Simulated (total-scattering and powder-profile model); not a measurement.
# Lines and peaks in the powder pattern of RbMoPClO₅

RbMoPClO₅ (space group P4/nmm, No. 129), a = 6.574 Å and c = 7.638 Å (computed by DFT). The scan is simulated, not measured: kinematic lines for Cu Kα₁ and Kα₂ radiation, an instrument's peak width, a background and counting noise; each point is the mean of three steps.

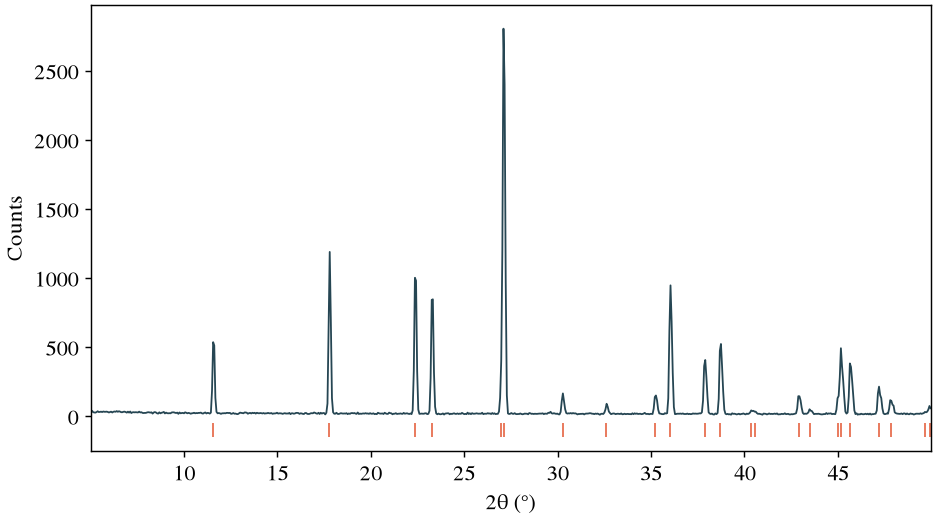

The ticks mark the lines that reach 0.4 % of the strongest. Of the 17 that reach 3 % of the strongest, 15 form maxima of their own and two merge with neighbours. The highest peak, at 27.12°, is (200) with d = 3.287 Å. Kα₂ sets a second peak of half the height beside each line, 0.12° higher for (213) at 47.2°, where a line is 0.12° wide.
